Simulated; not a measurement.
# Al2O3 (R-3c): the host for defect calculations

Aim: the runs on the perfect crystal Al2O3 (R-3c) that a defect calculation needs first.

Program: an electronic-structure code. Level of theory: plane-wave PAW DFT, PBEsol; relaxation of the host's cell and atoms, in the first sound run; inputs show where later runs differ. Results are calculated unless marked as measured.

## 1. Starting point

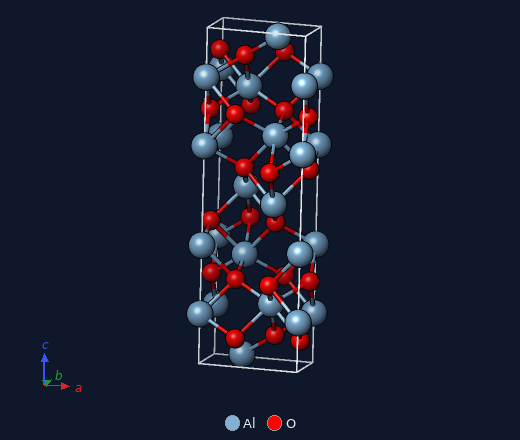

Start, viewed slightly off an axis; aluminium light blue, oxygen red. This picture shows the conventional cell, with its axes. Some periodic images of atoms are drawn too.

## 2. Host cell relaxation

Cell and atoms are relaxed together, until forces and stress fall under their thresholds.

File cell/input.yaml:

```yaml
crystal:
  lattice:
    - [2.4025136, 1.3870919, 4.3720844]
    - [-2.4025136, 1.3870919, 4.3720844]
    - [0.0, -2.7741838, 4.3720844]
  atoms:
    - { symbol: Al, position: [0.647904, 0.647904, 0.647904] }
    - { symbol: Al, position: [0.852096, 0.852096, 0.852096] }
    - { symbol: Al, position: [0.147904, 0.147904, 0.147904] }
    - { symbol: Al, position: [0.352096, 0.352096, 0.352096] }
    - { symbol: O, position: [0.4438545, 0.0561455, 0.75] }
    - { symbol: O, position: [0.9438545, 0.25, 0.5561455] }
    - { symbol: O, position: [0.0561455, 0.75, 0.4438545] }
    - { symbol: O, position: [0.75, 0.4438545, 0.0561455] }
    - { symbol: O, position: [0.25, 0.5561455, 0.9438545] }
    - { symbol: O, position: [0.5561455, 0.9438545, 0.25] }
basis:
  ecutwfc: 420
  xc_grid: 2
hamiltonian:
  xc: pbesol
kpoints:
  mp_grid: { grid: [7, 7, 7] }
scf:
  occupations: { method: fixed }
  max_iter: 100
relax:
  f_tol: 0.005
  max_steps: 60
  cell: {}
output:
  forces: true
  stress: true
checkpoint:
  write: "../cell.run"
  compress: false
  write_wavefunctions: false
  write_every: 100000
```

Launch:

```bash
$ dft run input.yaml --threads 8 --pin off --max-ram 22609MiB --backend cpu --events-out ev --progress --plain --runs-dir out
```

Numbers of over 12 decimals in the logs are rounded to 6 here.

What it wrote:

```text
[... repeated set-up lines and file paths are left out, and long positions are rounded to six places ...]
Engine: dft, aarch64-unknown-linux-gnu
Pseudopotentials: kind: paw
Pseudopotential: Al, paw, valence charge 3, recommended cutoff 420 eV (normal), Al.paw
Pseudopotential: O, paw, valence charge 6, recommended cutoff 420 eV (normal), O.paw
Functional definition: PBEsol
  exchange = pbesol_x
  correlation = pbesol_c
Crystal: 10 atoms, lattice volume = 87.420 Å³
Basis set: ecut = 420 eV, 1707 PW (Γ), exchange–correlation on 72×72×72 points (8 copies of the dense FFT grid, shifted against one another)
Bands: 34, of which v1, the nominal top of the filled ones, is band 24 counted from 1 (23 counted from 0)
Symmetry: 12 space group operations
Space group: R-3c (ITA 167), of the structure as read, at distance tolerance 4.4e-5 Å
k-points: 44 of 343
Non-local potential: Al, projectors of the file, l = 0: 2, l = 1: 2, l = 2: 1
Non-local potential: O, projectors of the file, l = 0: 2, l = 1: 2, l = 2: 1
PAW form: soft (Blöchl's): semilocal exchange-correlation on the pseudo side does not see the compensation charge
PAW frozen core: Al, regenerated for the run's functional, and the local potential with it (the file was generated under x = pbe(κ = 0.804, μ = 0.219515), c = pbe(β = 0.066725))
PAW frozen core: O, regenerated for the run's functional, and the local potential with it (the file was generated under x = pbe(κ = 0.804, μ = 0.219515), c = pbe(β = 0.066725))
PAW one-centre angular grid: Al, 110 points (default); XC on 64 Gauss nodes
PAW one-centre angular grid: O, 110 points (default); XC on 64 Gauss nodes
Initial density: superposition of atomic densities (neutral atoms: chi_scale 0, normalization atom), corrected by the library's trained network
Initial wavefunctions: pseudopotential atomic-orbital guess
Functional: x = pbesol(κ = 0.804, μ = 0.123457), c = pbesol(β = 0.046)
SCF iter   1: F=—  HF=-5478.871218 eV  |F-HF|=—  |Δ(HF+E_count)|=         —  Δρ=1.60e-2  dr2=1.70e-1  ethr=1.77e-3  ⟨swp⟩=5.2  Hψ=5970  notcnv=0  defer=326
preconditioner: auto → Resta (q_TF=auto, 2.469 Å⁻¹)  ε∞=3.6  [insulator: Δε(μ)=5.664 eV  Ē_g=17.047 eV  n_scr=20 (ndim 8)  ℏωp=27.5 eV  f_vac=0.000  ε∞_Penn≈3.6]
SCF iter   2: F=—  HF=-5478.820081 eV  |F-HF|=—  |Δ(HF+E_count)|=   5.11e-2  Δρ=2.05e-3  dr2=1.57e-3  ethr=3.55e-4  ⟨swp⟩=2.6  Hψ=2769  notcnv=0  defer=350
SCF iter   3: F=—  HF=-5478.820249 eV  |F-HF|=—  |Δ(HF+E_count)|=   1.68e-4  Δρ=1.10e-3  dr2=5.56e-4  ethr=3.26e-6  ⟨swp⟩=2.0  Hψ=1737  notcnv=0  defer=308
automatic band count: iteration 3 solves 33 bands in place of 34: the levels show a gap, and the empty bands left out lie too high to hold charge; the band table lists the bands solved (type scf.n_extra_bands for more)
SCF iter   4: F=—  HF=-5478.820319 eV  |F-HF|=—  |Δ(HF+E_count)|=   7.02e-5  Δρ=8.12e-5  dr2=5.01e-6  ethr=1.16e-6  ⟨swp⟩=2.4  Hψ=2173  notcnv=0  defer=300
SCF iter   5: F=—  HF=-5478.820331 eV  |F-HF|=—  |Δ(HF+E_count)|=   1.19e-5  Δρ=1.75e-5  dr2=2.14e-7  ethr=1.04e-8  ⟨swp⟩=2.6  Hψ=2454  notcnv=0  defer=200
SCF iter   6: F=-5478.820331 eV  HF=-5478.820331 eV  |F-HF|=4.58e-9  |Δ(HF+E_count)|=   5.94e-8  Δρ=2.92e-6  dr2=9.98e-9  ethr=2.08e-10  ⟨swp⟩=4.0  Hψ=4531  notcnv=0
SCF 1 converged in 6 iterations: F = -5478.820331 eV  dr2 = 9.98e-9
  greatest PAW one-centre occupation: 0.857 electrons in one spin orbital (limit 2), on the O atom at site 9 (counted from 0), in its partial waves of l = 0
relax step   1: F+E_penalty+E_count = -5478.82033109 eV  Δ(F+E_penalty+E_count) = +0.000e0 eV  max|allowed force component| = 4.971e-2 eV/Å  Δτ_max = 0.0000 Å  P = -4.850 GPa  Ω = 87.420 Å³  (6 SCF iters, dr2 threshold 1.00e-7 eV, accepted)
[... the SCF cycles and remarks between the steps are left out from here to the last step ...]
relax step   2: F+E_penalty+E_count = -5478.84382496 eV  Δ(F+E_penalty+E_count) = -2.349e-2 eV  max|allowed force component| = 2.821e-2 eV/Å  Δτ_max = 0.0021 Å  P = -2.660 GPa  Ω = 86.618 Å³  energy of the carried Pulay correction = +4.597e-3 eV  (5 SCF iters, dr2 threshold 1.00e-6 eV, accepted)
relax step   3: F+E_penalty+E_count = -5478.85709568 eV  Δ(F+E_penalty+E_count) = -1.327e-2 eV  max|allowed force component| = 3.007e-2 eV/Å  Δτ_max = 0.0006 Å  P = +0.049 GPa  Ω = 85.677 Å³  energy of the carried Pulay correction = +1.005e-2 eV  (5 SCF iters, dr2 threshold 1.00e-6 eV, accepted)
relax step   4: F+E_penalty+E_count = -5478.85714019 eV  Δ(F+E_penalty+E_count) = -4.451e-5 eV  max|allowed force component| = 1.533e-2 eV/Å  Δτ_max = 0.0008 Å  P = +0.008 GPa  Ω = 85.686 Å³  energy of the carried Pulay correction = +9.997e-3 eV  (4 SCF iters, dr2 threshold 5.65e-8 eV, accepted)
relax step   5: F+E_penalty+E_count = -5478.85713552 eV  Δ(F+E_penalty+E_count) = +4.671e-6 eV  max|allowed force component| = 4.932e-3 eV/Å  Δτ_max = 0.0007 Å  P = -0.009 GPa  Ω = 85.692 Å³  energy of the carried Pulay correction = +9.965e-3 eV  (4 SCF iters, dr2 threshold 1.47e-8 eV, accepted)
relax step   6: F+E_penalty+E_count = -5478.84826372 eV  Δ(F+E_penalty+E_count) = +8.872e-3 eV  max|allowed force component| = 4.627e-3 eV/Å  Δτ_max = 0.0000 Å  P = -0.205 GPa  Ω = 85.692 Å³  stress off target by 2.09e-1 GPa  SCF on the basis re-selected at this cell (its energy is not comparable with the rows above)  (5 SCF iters)
relax step   7: F+E_penalty+E_count = -5478.84871385 eV  Δ(F+E_penalty+E_count) = -4.501e-4 eV  max|allowed force component| = 2.287e-5 eV/Å  Δτ_max = 0.0003 Å  P = -0.004 GPa  Ω = 85.622 Å³  energy of the carried Pulay correction = +4.012e-4 eV  (4 SCF iters, dr2 threshold 1.09e-7 eV, accepted)
iter 1 solved again at ethr=1.91e-8 eV; its pass at ethr=3.10e-3 eV (dr2=9.16e-6 eV) is discarded
SCF iter   1: F=—  HF=-5478.848232 eV  |F-HF|=—  |Δ(HF+E_count)|=         —  Δρ=1.11e-5  dr2=2.52e-8  ethr=1.91e-8  ⟨swp⟩=3.0  Hψ=9935  notcnv=0  defer=347
SCF iter   2: F=—  HF=-5478.848243 eV  |F-HF|=—  |Δ(HF+E_count)|=   1.03e-5  Δρ=5.10e-6  dr2=7.93e-9  ethr=5.25e-11  ⟨swp⟩=2.0  Hψ=2354  notcnv=0  defer=334
SCF iter   3: F=—  HF=-5478.848243 eV  |F-HF|=—  |Δ(HF+E_count)|=   4.40e-9  Δρ=1.99e-6  dr2=1.46e-9  ethr=1.65e-11  ⟨swp⟩=2.1  Hψ=2149  notcnv=0  defer=334
SCF iter   4: F=—  HF=-5478.848243 eV  |F-HF|=—  |Δ(HF+E_count)|=  8.91e-10  Δρ=3.33e-7  dr2=1.00e-10  ethr=3.04e-12  ⟨swp⟩=3.0  Hψ=2517  notcnv=0  defer=334
SCF iter   5: F=-5478.848243 eV  HF=-5478.848243 eV  |F-HF|=3.64e-12  |Δ(HF+E_count)|=  3.82e-11  Δρ=7.31e-8  dr2=3.20e-12  ethr=1.00e-12  ⟨swp⟩=4.0  Hψ=4574  notcnv=0
SCF 8 converged in 5 iterations: F = -5478.848243 eV  dr2 = 3.20e-12
relax step   8: F+E_penalty+E_count = -5478.84824275 eV  Δ(F+E_penalty+E_count) = +4.711e-4 eV  max|allowed force component| = 4.126e-5 eV/Å  Δτ_max = 0.0000 Å  P = -0.009 GPa  Ω = 85.622 Å³  stress off target by 9.19e-3 GPa  SCF on the basis re-selected at this cell (its energy is not comparable with the rows above)  (5 SCF iters)
basis re-selected at this cell: Δ(F+E_penalty+E_count) = +4.711e-4 eV, ΔP = -0.005 GPa vs the last step (what re-selecting the basis moved, of the pressure what is left beyond the Pulay correction that the steps carried, after the strain that the cell walked [...]
SCF converged after 5 iterations
Free energy (F): -5478.848243 eV
Harris-Foulkes:  -5478.848243 eV  (|F-HF|=3.64e-12)
Internal energy: -5478.848243 eV  (E = F + TS)
E sigma→0 (E₀):  -5478.848243 eV
Fermi energy:    7.540257 eV
--- Per-component energies (eV) ---
  E_band       = 58.003500
  E_kinetic    = 1178.143740
  E_local      = -1978.782719  (includes V_loc(G=0)·N_el)
  E_nonlocal   = 326.503290
  E_hartree    = 728.900893
  E_xc         = -605.825314
  E_vxc        = -692.594705  (∫ρ·V_xc dr)
  E_paw        = -2736.808600  (= ΣΔE_a)
  E_vpaw       = -233.082956  (= ΣTr[D̂ρ^β])
  E_aug_tail   = 0.015146  (compensation charges beyond the density's cutoff)
  E_ewald      = -2391.282962
  E_core_change = 0.288284  (= ΣΔE_core)
  E_smearing   = -0.000000  (= −TS)
  E_closure    = 0.000000  (closes the sum)
  Σ components = -5478.848243   (vs F -5478.848243, Δ=0.00e0)
--- Forces (eV/Å), atoms counted from 1 ---
  atom   1  Al     0.00000000     0.00000000     0.00000657
  atom   2  Al    -0.00000000    -0.00000000    -0.00000657
  atom   3  Al     0.00000000     0.00000000     0.00000657
  atom   4  Al     0.00000000    -0.00000000    -0.00000657
  atom   5  O     -0.00004126    -0.00000000     0.00000000
  atom   6  O     -0.00002063    -0.00003573     0.00000000
  atom   7  O      0.00002063     0.00003573     0.00000000
  atom   8  O      0.00002063    -0.00003573     0.00000000
  atom   9  O     -0.00002063     0.00003573    -0.00000000
  atom  10  O      0.00004126     0.00000000     0.00000000
  max |Σ_I F_I| component: 1.79e-17 eV/Å
--- Stress (GPa, compression-positive) ---
       -0.009185      -0.000000      -0.000000
       -0.000000      -0.009185       0.000000
       -0.000000      -0.000000      -0.007187
  P = ⅓ Tr σ = -0.0085 GPa (-0.085 kbar)
--- Relaxed structure (6 steps of the walk, 6 accepted, 2 SCFs on fresh bases) ---
  F+E_penalty+E_count = -5478.84824275 eV   max|allowed force component| = 4.126e-5 eV/Å   (the final SCF, on the basis selected at the relaxed cell)
  cell:  # Å, volume = 85.6225 Å³
    - [2.386934, 1.378097, 4.338269]
    - [-2.386934, 1.378097, 4.338269]
    - [0, -2.756194, 4.338269]
  atoms:
    - { symbol: Al, position: [0.647921, 0.647921, 0.647921] }
    - { symbol: Al, position: [0.852079, 0.852079, 0.852079] }
    - { symbol: Al, position: [0.147921, 0.147921, 0.147921] }
    - { symbol: Al, position: [0.352079, 0.352079, 0.352079] }
    - { symbol: O, position: [0.444140, 0.055860, 0.75] }
    - { symbol: O, position: [0.944140, 0.250000, 0.555860] }
    - { symbol: O, position: [0.055860, 0.750000, 0.444140] }
    - { symbol: O, position: [0.75, 0.444140, 0.055860] }
    - { symbol: O, position: [0.250000, 0.555860, 0.944140] }
    - { symbol: O, position: [0.555860, 0.944140, 0.250000] }
```

Run time: 22 s. Hardware: 8 threads of Arm Neoverse V2, shared host; peak memory 0.5 GiB; 45 s of CPU time.

The steps of the relaxation:

```csv
step,energy less that of the first step (eV),largest force component (eV/Å),pressure (GPa),volume (Å³)
1,0.0000,0.0497,-4.85,87.42
2,-0.0235,0.0282,-2.66,86.62
3,-0.0368,0.0301,0.05,85.68
4,-0.0368,0.0153,0.01,85.69
5,-0.0368,0.0049,-0.01,85.69
6,-0.0279,0.0046,-0.20,85.69
7,-0.0284,0.0000,0.00,85.62
8*,-0.0279,0.0000,-0.01,85.62
```

Relaxation steps marked * repeat the geometry before them on a plane-wave basis chosen anew for their cell, so energy and pressure can jump there. The log counts 2 steps on a newly chosen plane-wave basis, not all of them marked here; energy and pressure can jump at such steps.

The run keeps the 12 symmetry operations that it works with, so distortions that break them were not tested.

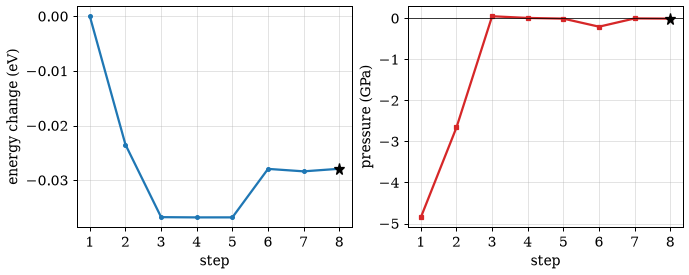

Energy and pressure along the relaxation. Stars mark steps on a basis chosen anew.

```csv
"conventional cell, symmetrised",before,after,change
a (Å),4.805,4.774,-0.6 %
b (Å),4.805,4.774,-0.6 %
c (Å),13.116,13.015,-0.8 %
volume (Å³/atom),8.74,8.56,-2.1 %
```

This step gave:

```
pressure : -0.008519 GPa
```

The relaxation ends with a largest force component of 4.1e-5 eV/Å and a pressure of -0.01 GPa.

## 3. Dielectric tensors of the host

The response to a uniform electric field gives the electronic dielectric tensor.

This step: plane-wave PAW DFPT, PBEsol; dielectric tensors, Born charges and zone-centre modes of the host.

File eps/input.yaml:

```yaml
crystal:
  lattice:
    - [2.3869337137, 1.3780968221, 4.3382690299]
    - [-2.3869337137, 1.3780968221, 4.3382690299]
    - [0.0, -2.7561936443, 4.3382690299]
  atoms:
    - { symbol: Al, position: [0.6479208861, 0.6479208861, 0.6479208861] }
    - { symbol: Al, position: [0.8520791139, 0.8520791139, 0.8520791139] }
    - { symbol: Al, position: [0.1479208861, 0.1479208861, 0.1479208861] }
    - { symbol: Al, position: [0.3520791139, 0.3520791139, 0.3520791139] }
    - { symbol: O, position: [0.4441402346, 0.0558597654, 0.75] }
    - { symbol: O, position: [0.9441402346, 0.25, 0.5558597654] }
    - { symbol: O, position: [0.0558597654, 0.75, 0.4441402346] }
    - { symbol: O, position: [0.75, 0.4441402346, 0.0558597654] }
    - { symbol: O, position: [0.25, 0.5558597654, 0.9441402346] }
    - { symbol: O, position: [0.5558597654, 0.9441402346, 0.25] }
basis:
  ecutwfc: 420
hamiltonian:
  xc: pbesol
kpoints:
  mp_grid: { grid: [6, 6, 6] }
scf:
  occupations: { method: fixed }
  max_iter: 100
phonons:
  method: dfpt
  dielectric: true
  rigid_motions: translations
```

What it wrote:

```text
[...]
Crystal: 10 atoms, lattice volume = 85.622 Å³
Basis set: ecut = 420 eV, 1653 PW (Γ), exchange–correlation on 72×72×72 points (8 copies of the dense FFT grid, shifted against one another)
Bands: 34, of which v1, the nominal top of the filled ones, is band 24 counted from 1 (23 counted from 0)
Symmetry: 12 space group operations
k-points: 112 of 216 (irreducible under 1 space group operation, time reversal used)
[...]
SCF iter   1: F=—  HF=-5478.899070 eV  |F-HF|=—  |Δ(HF+E_count)|=         —  Δρ=1.61e-2  dr2=1.68e-1  ethr=1.77e-3  ⟨swp⟩=5.1  Hψ=15355  notcnv=0  defer=827
[...]
SCF iter   8: F=-5478.848116 eV  HF=-5478.848116 eV  |F-HF|=9.09e-13  |Δ(HF+E_count)|=  1.20e-10  Δρ=1.02e-7  dr2=7.19e-12  ethr=1.00e-12  ⟨swp⟩=15.5  Hψ=26430  notcnv=0
SCF 1 converged in 8 iterations: F = -5478.848116 eV  dr2 = 7.19e-12
[...]
NSCF: frozen V_eff on 6 k-points
DFPT response loops at Γ: preconditioner auto → none (the input reference at scf.mixing.eps_inf says where Resta's filter doesn't serve); β = 0.50; Broyden in place of MSR1
SCF converged after 8 iterations
Free energy (F): -5478.848116 eV
[...]
Internal energy: -5478.848116 eV  (E = F + TS)
E sigma→0 (E₀):  -5478.848116 eV
Fermi energy:    7.540257 eV
[...]
--- Band table (eV; the first three rows and the last of 112) ---
[...]
[... further k-points left out ...]
--- Phonons (Γ-DFPT): 5 representative perturbations + reference, on 112 of 216 k-points (Σ response iterations 18) ---
  k mesh reduced under 1 symmetry operation, with k and −k counted as one. Each operation leaves every solved perturbation unchanged. A smaller set is not considered because the run solves the response to a homogeneous field
  ASR residual: 4.403e-5 → 0.000e0 eV/Å²; symmetrization residual: 3.577e-5 eV/Å²
  ASR residual per site (eV/Å²): 1.95e-5 1.95e-5 1.95e-5 1.95e-5 4.40e-5 4.40e-5 4.40e-5 4.40e-5 4.40e-5 4.40e-5
  Γ frequencies (cm⁻¹): 0.00 0.00 0.00 297.49 363.68 363.68 376.61 376.61 383.42 405.35 420.41 420.41 424.97 424.97 433.50 433.50 514.15 556.37 556.37 561.85 561.85 567.45 589.11 613.94 613.94 624.27 673.96 729.12 729.12 730.73
  ε∞ (high-frequency dielectric tensor):
        3.295622     0.000000    -0.000000
       -0.000000     3.295622     0.000000
        0.000000     0.000000     3.257177
  ε⁰ (static dielectric tensor: ions relaxed, cell fixed):
        9.716992     0.000000    -0.000000
        0.000000     9.716992    -0.000000
       -0.000000    -0.000000    11.805429
  ε⁰ − ε∞ (ionic part):
        6.421370     0.000000    -0.000000
        0.000000     6.421370    -0.000000
       -0.000000    -0.000000     8.548252
  softest optical mode at Γ: 297.49 cm⁻¹; the repairs (sum rule, projections) moved no ω² at Γ by more than (4.40 cm⁻¹)²
  Born effective charges Z* (e; rows j = field, columns β = displacement):
    site 0:
         2.98076   -0.03049   -0.00000
         0.03049    2.98076    0.00000
         0.00000    0.00000    2.94701
    site 1:
         2.98076    0.03049    0.00000
        -0.03049    2.98076    0.00000
        -0.00000    0.00000    2.94701
    site 2:
         2.98076    0.03049    0.00000
        -0.03049    2.98076    0.00000
        -0.00000    0.00000    2.94701
    site 3:
         2.98076   -0.03049   -0.00000
         0.03049    2.98076    0.00000
         0.00000    0.00000    2.94701
    site 4:
        -2.08820   -0.00000    0.00000
        -0.00000   -1.88614    0.27217
        -0.00000    0.36582   -1.96467
    site 5:
        -1.93666   -0.08749    0.23570
        -0.08749   -2.03769   -0.13608
         0.31681   -0.18291   -1.96467
    site 6:
        -1.93666   -0.08749    0.23570
        -0.08749   -2.03769   -0.13608
         0.31681   -0.18291   -1.96467
    site 7:
        -1.93666    0.08749   -0.23570
         0.08749   -2.03769   -0.13608
        -0.31681   -0.18291   -1.96467
    site 8:
        -1.93666    0.08749   -0.23570
         0.08749   -2.03769   -0.13608
        -0.31681   -0.18291   -1.96467
    site 9:
        -2.08820   -0.00000    0.00000
        -0.00000   -1.88614    0.27217
         0.00000    0.36582   -1.96467
  Z* charge neutrality: 6.913e-5 e pre-enforcement
  k-mesh period / interband length: 28.6 Å / 1.27 Å = 22.49 at k = (0.0000, 0.0000, 0.0000), direct gap 6.030 eV — 14 or more, which is no proof of convergence
  optical modes at Γ without the LO–TO term, one row a degenerate level:
      ω (cm⁻¹)  modes    IR ((D/Å)²/amu)
        297.49      1             0.0000
[...]
optical modes at Γ + LO–TO along q̂ = [1.0000, 0.0000, 0.0000]:
      ω (cm⁻¹)  modes    IR ((D/Å)²/amu)
[...]
optical modes at Γ + LO–TO along q̂ = [0.0000, 1.0000, 0.0000]:
      ω (cm⁻¹)  modes    IR ((D/Å)²/amu)
[...]
optical modes at Γ + LO–TO along q̂ = [0.0000, 0.0000, 1.0000]:
      ω (cm⁻¹)  modes    IR ((D/Å)²/amu)
[...]
433.50      2             0.0000
        487.07      1             2.0577
        514.15      1             0.0000
        556.37      2            81.2406
        561.85      2             0.0000
        589.11      1             0.0000
        613.94      2             7.1723
        624.27      1             0.0000
        673.96      1             0.0000
        729.12      2             0.0000
        730.73      1             0.0000
        850.41      1            62.2010
```

Elapsed: 82 s, on 8 threads; peak memory 1.5 GiB; 6.1 min of CPU time.

The column dr2 measures how far the density is from self-consistency, as an energy; F and HF (Harris–Foulkes) agree once it is small.

Electronic dielectric tensor:

```
3.30 0.00 0.00
0.00 3.30 0.00
0.00 0.00 3.26
```

Static dielectric tensor:

```
 9.72  0.00  0.00
 0.00  9.72  0.00
 0.00  0.00 11.81
```

The principal values of the electronic dielectric tensor are 3.26, 3.30 and 3.30. The principal values of the static dielectric tensor are 9.72, 9.72 and 11.81.

(Part 1 of 3 ends here.)

[Logs are printed without paths, hosts, clocks, repeated set-up lines and the standing remarks that a program may print on its own settings, such as how far it seeks lower states.]

[Hosts, paths, dates, database ids (printed as entryN), source tags and the programs' standing remarks are cut or masked in the printed files.]

[Runs of the host that timed out are not shown.]

[For some hosts the program warned that the k-mesh of the response run may be too coarse for force constants and the static dielectric constant; such warnings are not always shown.]
